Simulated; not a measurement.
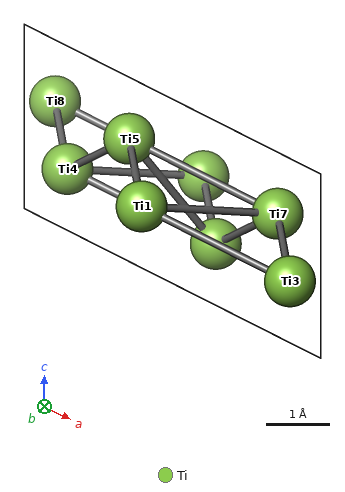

Figure 1. The input geometry (ball-and-stick view of the cell of the calculation, along the b axis; atoms are numbered from 1 in the order of the input). An atom can appear more than once, as a periodic image.

Run report: Ti, geometry relaxation (part 1 of 3)

- system: Ti (8 atoms in the cell)
- method: DFT LDA, scalar-relativistic, plane waves, PAW, no spin polarisation

The structure derives from a Materials Project entry. It belongs to a series of runs on one base structure; here: film's bulk on the substrate's plane, third vector and atoms relaxed. Figures and captions count atoms from 1; the log counts them from 0 in places.

### Input file
```yaml
crystal:
  lattice:
    - [5.6033815918, 0.0, 0.0]
    - [-2.8016907959, 8.4050723877, 0.0]
    - [-1.400845398, 0.0, 2.6306061956]
  atoms:
    - { symbol: Ti, position: [0.3958333333, 0.125, 0.3333333333] }
    - { symbol: Ti, position: [0.6458333333, 0.625, 0.3333333333] }
    - { symbol: Ti, position: [0.8958333333, 0.125, 0.3333333333] }
    - { symbol: Ti, position: [0.1458333333, 0.625, 0.3333333333] }
    - { symbol: Ti, position: [0.3541666667, 0.375, 0.6666666667] }
    - { symbol: Ti, position: [0.6041666667, 0.875, 0.6666666667] }
    - { symbol: Ti, position: [0.8541666667, 0.375, 0.6666666667] }
    - { symbol: Ti, position: [0.1041666667, 0.875, 0.6666666667] }
basis:
  ecutwfc: 420
kpoints:
  mp_grid: { grid: [7, 4, 13] }
hamiltonian:
  xc: lda
scf:
  occupations: { method: gaussian, width: 0.1 }
output:
  forces: true
  stress: true
  eigenvalues: true
relax:
  adjacent_minimum: "off"
  f_tol: 0.01
  max_steps: 50
  cell: { fix: [a, b, gamma], stress_tol: 0.1 }
```

Run on 8 threads of AMD EPYC (Zen 5), 32 GiB of memory available, shared host.

Command:
```bash
dft run input.yaml --threads 8 --pin off --max-ram 20480MiB --backend cpu --events-out ev --progress --plain --runs-dir out
```

### Output
```
Warning: crystal.symmetry: narrowed to the stabiliser of the k-point mesh — unitary ops 16 → 8; excluded 8 operations that carry a point of the 7×4×13 mesh (shift [0, 0, 0]) off the mesh (the run samples exactly the mesh kpoints.mp_grid names, as under crystal.symmetry.detect: false, and its converged state has the mesh's symmetry, not the crystal's; ε∞, the Born charges and the force constants of a linear response (`dielectric:` by the response, `phonons.method: dfpt`) are averaged over those of the crystal's operations that the state keeps within a tolerance, where `mesh_tensors`, `unaveraged_element` or `gamma_mean_max_change_ev_ang2` stands beside them; a row that `dielectric.field_direction` solves alone is averaged likewise, with nothing beside; a Γ-centred mesh of equal divisions is mapped onto itself by every operation and keeps the whole group, as does a half-shifted one under kpoints.further_shifts: images)
Engine: dft, x86_64-unknown-linux-gnu
Pseudopotentials: kind: paw
Pseudopotential: Ti, paw, valence charge 12, recommended cutoff 420 eV (normal), Ti.paw
Functional definition: SPW92
  exchange = slater_x
  correlation = pw_c
Crystal: 8 atoms, lattice volume = 123.893 Å³
Basis set: ecut = 420 eV, 2385 PW (Γ)
Bands: 58, of which v1, the nominal top of the filled ones, is band 48 counted from 1 (47 counted from 0)
Symmetry: 8 space group operations
k-points: 183 of 364
Non-local potential: Ti, projectors of the file, l = 0: 3, l = 1: 2, l = 2: 3, l = 3: 1
PAW form: soft (Blöchl's): semilocal exchange-correlation on the pseudo side does not see the compensation charge
PAW frozen core: Ti, regenerated for the run's functional, and the local potential with it (the file was generated under x = pbe(κ = 0.804, μ = 0.2195149727645171), c = pbe(β = 0.06672455060314922))
PAW one-centre angular grid: Ti, 590 points (default); XC on 64 Gauss nodes
Initial density: superposition of atomic densities (neutral atoms: chi_scale 0, normalization atom), corrected by the library's trained network
Initial wavefunctions: pseudopotential atomic-orbital guess
Functional: x = slater, c = lda
SCF iter   1: F=—  HF=-19602.019390 eV  |F-HF|=—  |Δ(HF+E_count)|=         —  Δρ=7.83e-3  dr2=3.80e-2  ethr=1.77e-3  ⟨swp⟩=5.9  Hψ=40838  notcnv=0
preconditioner: auto → Kerker (q_TF=auto, 2.615 Å⁻¹)  [metal: Δε(μ)=0.002 eV  Ē_g=2.590 eV  σ=0.100 eV  W_gap=0.01  n_scr=36 (ndim 8)  ℏωp=18.9 eV  f_vac=0.000  D(μ)=8.88/eV (n_scr^D=102)]
SCF iter   2: F=—  HF=-19602.007626 eV  |F-HF|=—  |Δ(HF+E_count)|=   1.18e-2  Δρ=3.85e-3  dr2=9.70e-3  ethr=3.96e-5  ⟨swp⟩=2.3  Hψ=16703  notcnv=0  defer=3
SCF iter   3: F=—  HF=-19602.005163 eV  |F-HF|=—  |Δ(HF+E_count)|=   2.46e-3  Δρ=6.12e-4  dr2=3.82e-4  ethr=1.01e-5  ⟨swp⟩=2.8  Hψ=19227  notcnv=0  defer=3
SCF iter   4: F=—  HF=-19602.005125 eV  |F-HF|=—  |Δ(HF+E_count)|=   3.87e-5  Δρ=1.77e-4  dr2=3.37e-5  ethr=3.98e-7  ⟨swp⟩=2.0  Hψ=13058  notcnv=0  defer=3
SCF iter   5: F=—  HF=-19602.005061 eV  |F-HF|=—  |Δ(HF+E_count)|=   6.35e-5  Δρ=3.57e-5  dr2=1.27e-6  ethr=3.51e-8  ⟨swp⟩=2.7  Hψ=17930  notcnv=0  defer=15
SCF iter   6: F=-19602.005061 eV  HF=-19602.005061 eV  |F-HF|=4.68e-8  |Δ(HF+E_count)|=   4.21e-7  Δρ=8.45e-6  dr2=6.49e-8  ethr=1.04e-10  ⟨swp⟩=8.6  Hψ=43149  notcnv=0
SCF 1 converged in 6 iterations: F = -19602.005061 eV  dr2 = 6.49e-8
  greatest PAW one-centre occupation: 0.999 electrons in one spin orbital (limit 2), on the Ti atom at site 7 (counted from 0), in its partial waves of l = 0
relax step   1: F+E_penalty+E_count = -19602.00506062 eV  Δ(F+E_penalty+E_count) = +0.000e0 eV  max|allowed force component| = 2.251e-1 eV/Å  Δτ_max = 0.0000 Å  P = +5.530 GPa  Ω = 123.893 Å³  fix = [a, b, gamma]  reactions: a +5.877, b +10.439 GPa; gamma -3.480 GPa/rad  (6 SCF iters, dr2 threshold 1.00e-7 eV, accepted)
Crystal: 8 atoms, lattice volume = 124.607 Å³
Basis set: ecut = 420 eV, 2397 PW (Γ)
Initial density: handed on by an earlier stage of this run
Initial wavefunctions: those handed on with the density
iter 1 solved again at ethr=3.27e-6 eV; its pass at ethr=3.10e-3 eV (dr2=3.14e-3 eV) is discarded
SCF iter   1: F=—  HF=-19602.052034 eV  |F-HF|=—  |Δ(HF+E_count)|=         —  Δρ=2.11e-3  dr2=3.15e-3  ethr=3.27e-6  ⟨swp⟩=2.8  Hψ=51271  notcnv=0
preconditioner: auto → Kerker (q_TF=auto, 2.612 Å⁻¹)  [metal: Δε(μ)=0.002 eV  Ē_g=2.558 eV  σ=0.100 eV  W_gap=0.01  n_scr=36 (ndim 8)  ℏωp=18.8 eV  f_vac=0.000  D(μ)=9.99/eV (n_scr^D=108)]
SCF iter   2: F=—  HF=-19602.051257 eV  |F-HF|=—  |Δ(HF+E_count)|=   7.77e-4  Δρ=1.13e-3  dr2=9.95e-4  ethr=3.27e-6  ⟨swp⟩=2.2  Hψ=17576  notcnv=0
SCF iter   3: F=—  HF=-19602.050977 eV  |F-HF|=—  |Δ(HF+E_count)|=   2.80e-4  Δρ=1.65e-4  dr2=3.29e-5  ethr=1.04e-6  ⟨swp⟩=2.2  Hψ=17792  notcnv=0
SCF iter   4: F=—  HF=-19602.050968 eV  |F-HF|=—  |Δ(HF+E_count)|=   8.77e-6  Δρ=4.06e-5  dr2=9.28e-7  ethr=3.43e-8  ⟨swp⟩=2.1  Hψ=17174  notcnv=0
iter 5 did not close the SCF: its close was put off for the readings that it lacked (scf_convergence_deferred on its scf_iter line)
SCF iter   5: F=-19602.050968 eV  HF=-19602.050968 eV  |F-HF|=1.93e-9  |Δ(HF+E_count)|=   7.47e-8  Δρ=3.52e-6  dr2=1.09e-8  ethr=9.66e-10  ⟨swp⟩=1.3  Hψ=10959  notcnv=0
SCF iter   6: F=-19602.050968 eV  HF=-19602.050968 eV  |F-HF|=3.71e-10  |Δ(HF+E_count)|=  8.51e-10  Δρ=9.10e-7  dr2=7.35e-10  ethr=1.13e-11  ⟨swp⟩=1.7  Hψ=30677  notcnv=0
SCF 2 converged in 6 iterations: F = -19602.050968 eV  dr2 = 7.35e-10
relax step   2: F+E_penalty+E_count = -19602.05096795 eV  Δ(F+E_penalty+E_count) = -4.591e-2 eV  max|allowed force component| = 1.341e-1 eV/Å  Δτ_max = 0.0314 Å  P = +4.667 GPa  Ω = 124.607 Å³  energy of the carried Pulay correction = -1.753e-4 eV  fix = [a, b, gamma]  reactions: a +4.794, b +9.228 GPa; gamma -3.136 GPa/rad  (6 SCF iters, dr2 threshold 8.00e-7 eV, accepted)
Crystal: 8 atoms, lattice volume = 124.663 Å³
Basis set: ecut = 420 eV, 2407 PW (Γ)
iter 1 solved again at ethr=7.18e-6 eV; its pass at ethr=3.10e-3 eV (dr2=6.89e-3 eV) is discarded
SCF iter   1: F=—  HF=-19602.075289 eV  |F-HF|=—  |Δ(HF+E_count)|=         —  Δρ=3.27e-3  dr2=7.21e-3  ethr=7.18e-6  ⟨swp⟩=2.4  Hψ=47046  notcnv=0
preconditioner: auto → Kerker (q_TF=auto, 2.612 Å⁻¹)  [metal: Δε(μ)=0.001 eV  Ē_g=2.555 eV  σ=0.100 eV  W_gap=0.00  n_scr=36 (ndim 8)  ℏωp=18.8 eV  f_vac=0.000  D(μ)=11.26/eV (n_scr^D=136)]
SCF iter   2: F=—  HF=-19602.073424 eV  |F-HF|=—  |Δ(HF+E_count)|=   1.87e-3  Δρ=1.72e-3  dr2=2.22e-3  ethr=7.18e-6  ⟨swp⟩=2.0  Hψ=17507  notcnv=0
SCF iter   3: F=—  HF=-19602.072778 eV  |F-HF|=—  |Δ(HF+E_count)|=   6.46e-4  Δρ=2.59e-4  dr2=7.99e-5  ethr=2.32e-6  ⟨swp⟩=2.6  Hψ=18010  notcnv=0
SCF iter   4: F=—  HF=-19602.072756 eV  |F-HF|=—  |Δ(HF+E_count)|=   2.17e-5  Δρ=6.21e-5  dr2=2.55e-6  ethr=8.33e-8  ⟨swp⟩=2.4  Hψ=17090  notcnv=0
iter 5 did not close the SCF: its close was put off for the readings that it lacked (scf_convergence_deferred on its scf_iter line)
SCF iter   5: F=-19602.072756 eV  HF=-19602.072756 eV  |F-HF|=1.81e-8  |Δ(HF+E_count)|=   3.66e-7  Δρ=7.21e-6  dr2=4.55e-8  ethr=2.66e-9  ⟨swp⟩=2.0  Hψ=14011  notcnv=0
SCF iter   6: F=-19602.072756 eV  HF=-19602.072756 eV  |F-HF|=1.26e-9  |Δ(HF+E_count)|=   6.40e-9  Δρ=1.90e-6  dr2=3.23e-9  ethr=4.74e-11  ⟨swp⟩=2.2  Hψ=35256  notcnv=0
SCF 3 converged in 6 iterations: F = -19602.072756 eV  dr2 = 3.23e-9
relax step   3: F+E_penalty+E_count = -19602.07275576 eV  Δ(F+E_penalty+E_count) = -2.179e-2 eV  max|allowed force component| = 2.440e-2 eV/Å  Δτ_max = 0.0470 Å  P = +4.411 GPa  Ω = 124.663 Å³  energy of the carried Pulay correction = -1.889e-4 eV  fix = [a, b, gamma]  reactions: a +3.812, b +8.922 GPa; gamma -2.989 GPa/rad  (6 SCF iters, dr2 threshold 8.00e-7 eV, accepted)
Crystal: 8 atoms, lattice volume = 125.493 Å³
Basis set: ecut = 420 eV, 2435 PW (Γ)
iter 1 solved again at ethr=1.19e-6 eV; its pass at ethr=3.10e-3 eV (dr2=1.14e-3 eV) is discarded
SCF iter   1: F=—  HF=-19602.080176 eV  |F-HF|=—  |Δ(HF+E_count)|=         —  Δρ=1.25e-3  dr2=1.13e-3  ethr=1.19e-6  ⟨swp⟩=2.7  Hψ=56565  notcnv=0
preconditioner: auto → Kerker (q_TF=auto, 2.609 Å⁻¹)  [metal: Δε(μ)=0.001 eV  Ē_g=2.540 eV  σ=0.100 eV  W_gap=0.01  n_scr=36 (ndim 8)  ℏωp=18.8 eV  f_vac=0.000  D(μ)=10.33/eV (n_scr^D=116)]
SCF iter   2: F=—  HF=-19602.079892 eV  |F-HF|=—  |Δ(HF+E_count)|=   2.84e-4  Δρ=6.62e-4  dr2=3.51e-4  ethr=1.18e-6  ⟨swp⟩=1.8  Hψ=16480  notcnv=0
SCF iter   3: F=—  HF=-19602.079796 eV  |F-HF|=—  |Δ(HF+E_count)|=   9.68e-5  Δρ=1.05e-4  dr2=1.28e-5  ethr=3.66e-7  ⟨swp⟩=2.9  Hψ=18951  notcnv=0
iter 4 did not close the SCF: its close was put off for the readings that it lacked (scf_convergence_deferred on its scf_iter line)
SCF iter   4: F=-19602.079793 eV  HF=-19602.079793 eV  |F-HF|=9.73e-8  |Δ(HF+E_count)|=   2.61e-6  Δρ=2.10e-5  dr2=3.34e-7  ethr=1.34e-8  ⟨swp⟩=2.3  Hψ=15610  notcnv=0
iter 5 did not close the SCF: its close was put off for the readings that it lacked (scf_convergence_deferred on its scf_iter line)
SCF iter   5: F=-19602.079793 eV  HF=-19602.079793 eV  |F-HF|=5.58e-9  |Δ(HF+E_count)|=   4.56e-8  Δρ=3.67e-6  dr2=1.02e-8  ethr=3.48e-10  ⟨swp⟩=2.1  Hψ=14393  notcnv=0
SCF iter   6: F=-19602.079793 eV  HF=-19602.079793 eV  |F-HF|=5.82e-11  |Δ(HF+E_count)|=   1.70e-9  Δρ=7.06e-7  dr2=2.97e-10  ethr=1.07e-11  ⟨swp⟩=1.8  Hψ=30744  notcnv=0
SCF 4 converged in 6 iterations: F = -19602.079793 eV  dr2 = 2.97e-10
relax step   4: F+E_penalty+E_count = -19602.07979288 eV  Δ(F+E_penalty+E_count) = -7.037e-3 eV  max|allowed force component| = 6.090e-2 eV/Å  Δτ_max = 0.0094 Å  P = +3.470 GPa  Ω = 125.493 Å³  energy of the carried Pulay correction = -3.915e-4 eV  fix = [a, b, gamma]  reactions: a +3.247, b +7.806 GPa; gamma -2.622 GPa/rad  (6 SCF iters, dr2 threshold 8.00e-7 eV, accepted)
Crystal: 8 atoms, lattice volume = 125.447 Å³
Basis set: ecut = 420 eV, 2441 PW (Γ)
iter 1 solved again at ethr=2.37e-5 eV; its pass at ethr=3.10e-3 eV (dr2=2.28e-2 eV) is discarded
SCF iter   1: F=—  HF=-19602.153209 eV  |F-HF|=—  |Δ(HF+E_count)|=         —  Δρ=4.99e-3  dr2=2.31e-2  ethr=2.37e-5  ⟨swp⟩=1.9  Hψ=53734  notcnv=0  defer=1
preconditioner: auto → Kerker (q_TF=auto, 2.609 Å⁻¹)  [metal: Δε(μ)=0.001 eV  Ē_g=2.533 eV  σ=0.100 eV  W_gap=0.01  n_scr=38 (ndim 8)  ℏωp=18.8 eV  f_vac=0.000  D(μ)=8.63/eV (n_scr^D=94)]
SCF iter   2: F=—  HF=-19602.146655 eV  |F-HF|=—  |Δ(HF+E_count)|=   6.55e-3  Δρ=2.64e-3  dr2=7.40e-3  ethr=2.37e-5  ⟨swp⟩=2.0  Hψ=17600  notcnv=0
SCF iter   3: F=—  HF=-19602.144184 eV  |F-HF|=—  |Δ(HF+E_count)|=   2.47e-3  Δρ=4.85e-4  dr2=3.04e-4  ethr=7.71e-6  ⟨swp⟩=2.0  Hψ=17481  notcnv=0
SCF iter   4: F=—  HF=-19602.144101 eV  |F-HF|=—  |Δ(HF+E_count)|=   8.36e-5  Δρ=8.70e-5  dr2=4.70e-6  ethr=3.17e-7  ⟨swp⟩=2.7  Hψ=18097  notcnv=0
iter 5 did not close the SCF: its close was put off for the readings that it lacked (scf_convergence_deferred on its scf_iter line)
SCF iter   5: F=-19602.144100 eV  HF=-19602.144100 eV  |F-HF|=2.80e-8  |Δ(HF+E_count)|=   6.10e-7  Δρ=1.00e-5  dr2=7.49e-8  ethr=4.90e-9  ⟨swp⟩=2.3  Hψ=18220  notcnv=0
SCF iter   6: F=-19602.144100 eV  HF=-19602.144100 eV  |F-HF|=3.18e-9  |Δ(HF+E_count)|=   1.06e-8  Δρ=2.72e-6  dr2=6.95e-9  ethr=7.80e-11  ⟨swp⟩=3.5  Hψ=35088  notcnv=0
the search or the solves at the SCF's close seem to have found levels that the self-consistency loop had missed (the run counts 2). By its estimate they hold under 1e-12 electrons; where the run keeps them, the occupations were computed again with them
SCF 5 converged in 6 iterations: F = -19602.144100 eV  dr2 = 6.95e-9
relax step   5: F+E_penalty+E_count = -19602.14409991 eV  Δ(F+E_penalty+E_count) = -6.431e-2 eV  max|allowed force component| = 1.066e-1 eV/Å  Δτ_max = 0.0534 Å  P = +3.091 GPa  Ω = 125.447 Å³  energy of the carried Pulay correction = -3.803e-4 eV  fix = [a, b, gamma]  reactions: a +3.353, b +6.110 GPa; gamma -2.016 GPa/rad  (6 SCF iters, dr2 threshold 8.00e-7 eV, accepted)
Crystal: 8 atoms, lattice volume = 124.094 Å³
Basis set: ecut = 420 eV, 2447 PW (Γ)
iter 1 solved again at ethr=7.31e-5 eV; its pass at ethr=3.10e-3 eV (dr2=7.02e-2 eV) is discarded
SCF iter   1: F=—  HF=-19602.132673 eV  |F-HF|=—  |Δ(HF+E_count)|=         —  Δρ=8.47e-3  dr2=7.06e-2  ethr=7.31e-5  ⟨swp⟩=1.8  Hψ=64082  notcnv=0
preconditioner: auto → Kerker (q_TF=auto, 2.614 Å⁻¹)  [metal: Δε(μ)=0.004 eV  Ē_g=2.522 eV  σ=0.100 eV  W_gap=0.02  n_scr=38 (ndim 8)  ℏωp=18.9 eV  f_vac=0.000  D(μ)=11.42/eV (n_scr^D=134)]
SCF iter   2: F=—  HF=-19602.114477 eV  |F-HF|=—  |Δ(HF+E_count)|=   1.82e-2  Δρ=4.85e-3  dr2=2.62e-2  ethr=7.31e-5  ⟨swp⟩=1.0  Hψ=10788  notcnv=0
SCF iter   3: F=—  HF=-19602.106741 eV  |F-HF|=—  |Δ(HF+E_count)|=   7.74e-3  Δρ=7.60e-4  dr2=3.85e-4  ethr=2.73e-5  ⟨swp⟩=2.0  Hψ=17887  notcnv=0
SCF iter   4: F=—  HF=-19602.106687 eV  |F-HF|=—  |Δ(HF+E_count)|=   5.42e-5  Δρ=1.54e-4  dr2=2.96e-5  ethr=4.01e-7  ⟨swp⟩=2.3  Hψ=18440  notcnv=0
SCF iter   5: F=—  HF=-19602.106678 eV  |F-HF|=—  |Δ(HF+E_count)|=   8.66e-6  Δρ=4.18e-5  dr2=1.34e-6  ethr=3.08e-8  ⟨swp⟩=2.0  Hψ=18079  notcnv=0
SCF iter   6: F=-19602.106677 eV  HF=-19602.106677 eV  |F-HF|=2.46e-8  |Δ(HF+E_count)|=   6.15e-7  Δρ=6.66e-6  dr2=4.65e-8  ethr=8.33e-10  ⟨swp⟩=7.8  Hψ=46923  notcnv=0
the search or the solves at the SCF's close seem to have found levels that the self-consistency loop had missed (the run counts 3). By its estimate they hold under 1e-12 electrons; where the run keeps them, the occupations were computed again with them
SCF 6 converged in 6 iterations: F = -19602.106677 eV  dr2 = 4.65e-8
relax step   6: F+E_penalty+E_count = -19602.10667727 eV  Δ(F+E_penalty+E_count) = +3.742e-2 eV  max|allowed force component| = 1.820e-1 eV/Å  Δτ_max = 0.1035 Å  P = +3.641 GPa  Ω = 124.094 Å³  energy of the carried Pulay correction = -4.929e-5 eV  fix = [a, b, gamma]  (6 SCF iters, dr2 threshold 8.00e-7 eV, rejected (line search))
Crystal: 8 atoms, lattice volume = 125.620 Å³
Basis set: ecut = 420 eV, 2471 PW (Γ)
iter 1 solved again at ethr=2.55e-5 eV; its pass at ethr=3.10e-3 eV (dr2=2.44e-2 eV) is discarded
```

Time and hardware: the LDA cell relaxation behind this (8 atoms in its input) took 52 s of wall time on 8 threads of AMD EPYC 9R45 (Zen 5). The machine was shared, so the time is rough. The program was a development build.
